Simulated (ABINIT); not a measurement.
# CaO2 (I4/mmm): G0W0 with ABINIT, start to end, part 3 of 3

Aim: the G0W0 gap of CaO2 (I4/mmm) on PBEsol, step by step.

ABINIT 10.8.3; PBEsol and many-body steps on it, plane waves. Known limits of the many-body steps: not at the basis limit; coarse k mesh.

So far. Step 3 (Bands along the symmetry lines): The gap is 2.756 eV, −0.013 eV from the run before at this level. Step 4 (Empty states on the mesh, 4×4×4 mesh, 29 bands): On this mesh the gap is 2.935 eV. The earlier step found 2.769 eV, so this mesh misses an edge.

## 5. Screening, 4×4×4 mesh, 25 bands, screening to 87.1 eV

The RPA dielectric matrix is built and inverted for each q.

This step: RPA screening on PBEsol, plane waves, norm-conserving pseudopotentials.

Contents of run.abi:

```
acell 3*1.0 Angstrom
rprim 
  -1.640122151100 1.640122151100 3.357568460000
  1.640122151100 -1.640122151100 3.357568460000
  1.640122151100 1.640122151100 -3.357568460000
ntypat 2
znucl 20 8
natom 3
typat 1 2 2
xred 
  0.500000000000 0.500000000000 0.000000000000
  0.887950980000 0.887950980000 0.000000000000
  0.112049020000 0.112049020000 0.000000000000
pp_dirpath "pseudos"
pseudos "Ca.upf, O.upf"
ecut 36
ngkpt 4 4 4
nshiftk 1
shiftk 0 0 0
kptopt 1
chksymbreak 0
istwfk *1
occopt 1
irdwfk 1
optdriver 3
nband 25
ecuteps 3.2
inclvkb 2
awtr 1
symchi 1
indata_prefix "in"
outdata_prefix "out"
tmpdata_prefix "tmp"
```

The run is started by

```sh
$ OMP_NUM_THREADS=1 mpirun -n 8 abinit run.abi > log
```

Numbers of over 12 decimals in the logs are rounded to 6 here.

The program printed:

```text
.Version 10.8.3 of ABINIT. v10.8.2 released Aug 2026.

 Symmetries : space group I4/m m m (#139); Bravais tI (body-center tetrag.)
[... echo of the input left out ...]
== DATASET  1 ==================================================================
-   mpi_nproc: 8, omp_nthreads: 1 (-1 if OMP is not activated)

--- !DatasetInfo
iteration_state: {dtset: 1, }
dimensions: {natom: 3, nkpt: 13, mband: 25, nsppol: 1, nspinor: 1, nspden: 1, mpw: 2540, }
cutoff_energies: {ecut:  36.0, pawecutdg:  -1.0, }
electrons: {nelect:   2.20000000E+01, charge:   0.00000000E+00, occopt:   1.00000000E+00, tsmear:   1.00000000E-02, }

 SCREENING: Calculation of the susceptibility and dielectric matrices

 Based on a program developped by R.W. Godby, V. Olevano, G. Onida, and L. Reining.
 Incorporated in ABINIT by V. Olevano, G.-M. Rignanese, and M. Torrent.
.Using double precision arithmetic ; gwpc =  8

[... cell and pseudopotentials left out ...]
--------------------------------------------------------------------------------

 ==== K-mesh for the wavefunctions ====
 Number of points in the irreducible wedge :    13
[... list of points left out ...]
 Together with 16 symmetry operations and time-reversal symmetry
 yields    64 points in the full Brillouin Zone.

 ==== Q-mesh for the screening function ====
 Number of points in the irreducible wedge :    13
[... list of points left out ...]
 Together with 16 symmetry operations and time-reversal symmetry
 yields    64 points in the full Brillouin Zone.

 setmesh: FFT mesh size selected  =    45x   45x   45
          total number of points  =        91125

 vcoul_init : cutoff-mode = AUXILIARY_FUNCTION
 q-points for optical limit:   1
     1)      0.000010    0.000020    0.000030

- screening: taking advantage of time-reversal symmetry
- Maximum band index for partially occupied states nbvw = 11
- Remaining bands to be divided among processors   nbcw = 14
- Number of bands treated by each node ~1

 Number of electrons calculated from density =   22.0000; Expected =   22.0000
 average of density, n =  0.090238
 r_s =    1.3831
 omega_plasma =   28.9768 [eV]

 calculating chi0 at frequencies [eV] :
  1    0.000000E+00    0.000000E+00
  2    0.000000E+00    2.897677E+01

--------------------------------------------------------------------------------
  q-point number  1        q = ( 0.000000, 0.000000, 0.000000) [r.l.u.]
--------------------------------------------------------------------------------
[... chi0 elements left out ...]
 For q-point:  0.000010 0.000020 0.000030
  dielectric constant =   3.2874
  dielectric constant without local fields =   3.5223

  Average fulfillment of the sum rule on Im[epsilon] for q-point    1 :     22.65  [%]
[... wings left out ...]
  q-point number  2        q = ( 0.250000, 0.000000, 0.000000) [r.l.u.]
--------------------------------------------------------------------------------
[... chi0 elements left out ...]
  Average fulfillment of the sum rule on Im[epsilon] for q-point    2 :     43.84  [%]

 [... 11 further q-points ...]
```

Run time: 17 s. Hardware: 8 MPI ranks of Arm Neoverse V1, shared host; peak memory 2.8 GiB.

This step gave:

- ε∞ with local fields, on this mesh, along the program's q direction: 3.287
- the same without local fields: 3.522
- plasma frequency: 28.98 eV
- plane waves in the screening matrix: 69

Local fields lower ε∞ by 7 %. On a Γ-centred mesh this coarse the value itself is usually too large, while a short band sum pulls it down.

## 6. Self-energy, 4×4×4 mesh, 25 bands, screening to 87.1 eV

The self-energy is evaluated for the states that the input lists, and the levels follow from it, in one-shot runs by the linearised quasiparticle equation.

This step: G0W0 on PBEsol, plane waves, norm-conserving pseudopotentials.

run.abi, as its differences from that of step 5:

```diff
@@ -24,8 +24,19 @@
 irdwfk 1
-optdriver 3
+optdriver 4
 nband 25
+gwcalctyp 0
+ecutsigx 36
+symsigma 1
+nkptgw 3
+kptgw 
+  0.5000000000 0.5000000000 0.5000000000
+  -0.2500000000 -0.2500000000 0.2500000000
+  0.0000000000 0.0000000000 0.0000000000
+bdgw 
+  10 13
+  10 13
+  10 13
 ecuteps 3.2
-inclvkb 2
-awtr 1
-symchi 1
+irdscr 1
+ppmodel 1
 indata_prefix "in"
```

The program printed:

```text
.Version 10.8.3 of ABINIT. v10.8.2 released Aug 2026.

 Symmetries : space group I4/m m m (#139); Bravais tI (body-center tetrag.)
[... echo of the input left out ...]
== DATASET  1 ==================================================================
-   mpi_nproc: 8, omp_nthreads: 1 (-1 if OMP is not activated)

--- !DatasetInfo
iteration_state: {dtset: 1, }
dimensions: {natom: 3, nkpt: 13, mband: 25, nsppol: 1, nspinor: 1, nspden: 1, mpw: 2540, }
cutoff_energies: {ecut:  36.0, pawecutdg:  -1.0, }
electrons: {nelect:   2.20000000E+01, charge:   0.00000000E+00, occopt:   1.00000000E+00, tsmear:   1.00000000E-02, }

 SIGMA: Calculation of the GW corrections

 Based on a program developped by R.W. Godby, V. Olevano, G. Onida, and L. Reining.
 Incorporated in ABINIT by V. Olevano, G.-M. Rignanese, and M. Torrent.
.Using double precision arithmetic ; gwpc =  8

[... cell and pseudopotentials left out ...]
--------------------------------------------------------------------------------

 ==== K-mesh for the wavefunctions ====
 Number of points in the irreducible wedge :    13
[... list of points left out ...]
 Together with 16 symmetry operations and time-reversal symmetry
 yields    64 points in the full Brillouin Zone.

 ==== Q-mesh for screening function ====
 Number of points in the irreducible wedge :    13
[... list of points left out ...]
 Together with 16 symmetry operations and time-reversal symmetry
 yields    64 points in the full Brillouin Zone.

 vcoul_init : cutoff-mode = AUXILIARY_FUNCTION
 q-points for optical limit:   1
     1)      0.000010    0.000020    0.000030
 setmesh: FFT mesh size selected  =   120x  120x  120
          total number of points  =      1728000

 Number of electrons calculated from density =   22.0000; Expected =   22.0000
 average of density, n =  0.090238
 r_s =    1.3831
 omega_plasma =   28.9768 [eV]

 === KS Band Gaps ===
  >>>> For spin  1
   Minimum direct gap =   2.9358 [eV], located at k-point      :   0.5000  0.5000  0.5000
   Fundamental gap    =   2.9348 [eV], Top of valence bands at :   0.5000  0.5000  0.5000
                                       Bottom of conduction at :  -0.2500 -0.2500  0.2500
 SIGMA fundamental parameters:
 PLASMON POLE MODEL  1
 number of plane-waves for SigmaX                 2525
 number of plane-waves for SigmaC and W             69
 number of plane-waves for wavefunctions          2525
 number of bands                                    25
 number of independent spin polarizations            1
 number of spinorial components                      1
 number of k-points in IBZ                          13
 number of q-points in IBZ                          13
 number of symmetry operations                      16
 number of k-points in BZ                           64
 number of q-points in BZ                           64
 number of frequencies for dSigma/dE                 9
 frequency step for dSigma/dE [eV]                0.25
 number of omega for Sigma on real axis              0
 max omega for Sigma on real axis  [eV]           0.00
 zcut for avoiding poles [eV]                     0.10

 EPSILON^-1 parameters (SCR file):
 dimension of the eps^-1 matrix on file             69
 dimension of the eps^-1 matrix used                69
 number of plane-waves for wavefunctions          2525
 number of bands                                    25
 number of q-points in IBZ                          13
 number of frequencies                               2
 number of real frequencies                          1
 number of imag frequencies                          1

 matrix elements of self-energy operator (all in [eV])

 Perturbative Calculation

--- !SelfEnergy_ee
iteration_state: {dtset: 1, }
kpoint     : [   0.500,    0.500,    0.500, ]
spin       : 1
KS_gap     :    2.936
QP_gap     :    5.842
Delta_QP_KS:    2.906
data: !SigmaeeData |
     Band     E0 <VxcDFT>   SigX SigC(E0)      Z dSigC/dE  Sig(E)    E-E0       E
       10   5.158 -20.226 -25.887   5.077   0.796  -0.257 -20.690  -0.465   4.693
       11   5.158 -20.226 -25.887   5.077   0.796  -0.257 -20.690  -0.465   4.693
       12   8.094 -17.996 -11.681  -3.294   0.808  -0.238 -15.555   2.441  10.535
       13   8.174 -12.356  -6.121  -3.213   0.861  -0.161  -9.754   2.602  10.776

--- !SelfEnergy_ee
iteration_state: {dtset: 1, }
kpoint     : [  -0.250,   -0.250,    0.250, ]
spin       : 1
KS_gap     :    3.467
QP_gap     :    6.538
Delta_QP_KS:    3.071
data: !SigmaeeData |
     Band     E0 <VxcDFT>   SigX SigC(E0)      Z dSigC/dE  Sig(E)    E-E0       E
       10   4.626 -19.468 -25.190   5.028   0.795  -0.259 -20.019  -0.551   4.075
       11   4.626 -19.468 -25.190   5.028   0.795  -0.259 -20.019  -0.551   4.075
       12   8.093 -17.545 -11.211  -3.231   0.812  -0.231 -15.025   2.520  10.613
       13   8.460 -12.669  -6.260  -3.260   0.860  -0.163  -9.961   2.708  11.168

--- !SelfEnergy_ee
iteration_state: {dtset: 1, }
kpoint     : [   0.000,    0.000,    0.000, ]
spin       : 1
KS_gap     :    4.770
QP_gap     :    8.275
Delta_QP_KS:    3.505
data: !SigmaeeData |
     Band     E0 <VxcDFT>   SigX SigC(E0)      Z dSigC/dE  Sig(E)    E-E0       E
       10   4.019 -18.590 -24.397   4.978   0.794  -0.259 -19.248  -0.658   3.360
       11   4.019 -18.590 -24.397   4.978   0.794  -0.259 -19.248  -0.658   3.360
       12   8.788 -13.094  -6.455  -3.320   0.858  -0.166 -10.247   2.847  11.635
       13   9.572 -20.399 -12.835  -3.785   0.779  -0.283 -17.453   2.946  12.518

== END DATASET(S) ==============================================================
================================================================================

 -outvars: echo values of variables after computation  --------
           etotal      0.0000000000E+00
            nband          25
             nkpt          13
          spgroup         139
 [... the other variables as echoed above ...]

 Calculation completed.
```

Elapsed: 16 s, on 8 MPI ranks; peak memory 11 GiB; 2.2 min of CPU time.

This step gave:

* G0W0 gap on the points computed: 5.842 eV
* starting gap on the mesh: 2.935 eV
* k of the valence top: 0.5, 0.5, 0.5
* k of the conduction bottom: 0.5, 0.5, 0.5
* Z at the valence top: 0.796
* Z at the conduction bottom: 0.808
* least direct G0W0 gap on the computed points: 5.842 eV

The gap on the mesh goes from 2.93 eV to 5.84 eV, a correction of +2.91 eV. The start differs from the 2.77 eV found before because the two sample other k points.

Limits: finite bands, cutoff and mesh; coarse k mesh. v1 is the top filled band, c1 the lowest empty one. The levels before and after the correction (eV, zero at the valence-band top of each column):

```csv
,conduction bottom,valence top
Kohn-Sham,2.93,0.00
G0W0,5.84,0.00
```

```csv
,level,energy (eV)
Kohn-Sham,(0.5 0.5 0.5) v2-v1,0.000
Kohn-Sham,(0.5 0.5 0.5) c1,2.936
Kohn-Sham,(0.5 0.5 0.5) c2,3.017
G0W0,(0.5 0.5 0.5) v2-v1,0.000
G0W0,(0.5 0.5 0.5) c1,5.842
G0W0,(0.5 0.5 0.5) c2,6.083
```

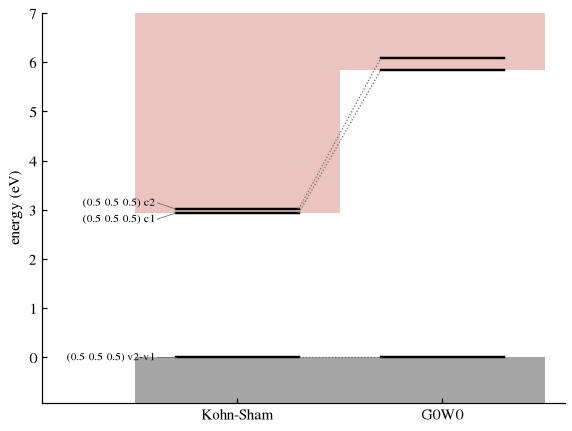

Levels before and after the correction. Shaded: valence and conduction bands.

## 7. Where the time went

Times are wall times on 8 MPI ranks of Arm Neoverse V1, shared host, good to a factor of about two.

```csv
step,time,share,memory (GiB)
ground state,20 s,27 %,0.71
bands along the symmetry lines,14 s,19 %,0.63
empty states on the mesh,5.8 s,8 %,0.58
screening,17 s,23 %,2.8
self-energy,16 s,22 %,11
```

## 8. What came out

| Item | Value |
| --- | --- |
| PBEsol gap | 2.76 eV, indirect |
| G0W0 gap on the mesh | 5.84 eV |
| G0W0 gap over the zone (rigid shift) | 5.66 eV |
| GW settings | 4×4×4 mesh, 25 bands, screening to 87.1 eV, Godby-Needs plasmon pole |
| known limits | not at the basis limit; coarse k mesh |

In words: G0W0 moves the gap on the mesh from 2.93 eV to 5.84 eV (+2.91 eV), with Z of 0.80 and 0.81 at the edges. The mesh misses the band edges by 0.18 eV in all; a rigid shift gives 5.66 eV for the zone. Local fields lower the RPA ε∞ on this mesh from 3.52 to 3.29; a Γ-centred mesh this coarse tends to raise both, most where the direct gap is narrow, while a short band sum lowers them. Only 3 of the mesh's irreducible points were corrected, so a valley elsewhere could overtake. Bands and cutoff are finite, so the gap is not at the basis limit. The miss can reach some tenths of an eV and take either sign; the mesh is an error of its own. In the G0W0 run levels were corrected at 3 k points alone, so a gap called «on the mesh» is the least over those, and an edge elsewhere would be missed. A denser mesh or path gives a starting gap of 2.76 eV: the GW mesh misses a band edge, so its gaps are not the fundamental one. The 4×4×4 mesh is coarse for this cell, which bears on the long-range parts of exchange and screening.

[Paths, hosts, dates, memory and timing lines, banners, echoed tables and standing remarks are left out of the program output.]

[Logs are printed without paths, hosts, clocks, repeated set-up lines and the standing remarks that a program may print on its own settings, such as how far it seeks lower states.]

[Runs of the session that timed out or met a known fault of the program may be left out.]

[Hosts, paths, dates, database ids (printed as entryN), source tags and the programs' standing remarks are cut or masked in the printed files.]

[G0W0 gaps are taken among the corrected bands and points alone; a level outside them can change the order at an edge.]

[Where the unnamed code stands beside ABINIT at settings called matched, ABINIT's density can come from a denser mesh and the files from another edition; pairs whose starting gaps differed by over 0.03 eV were left out, so agreement reads better than it is.]
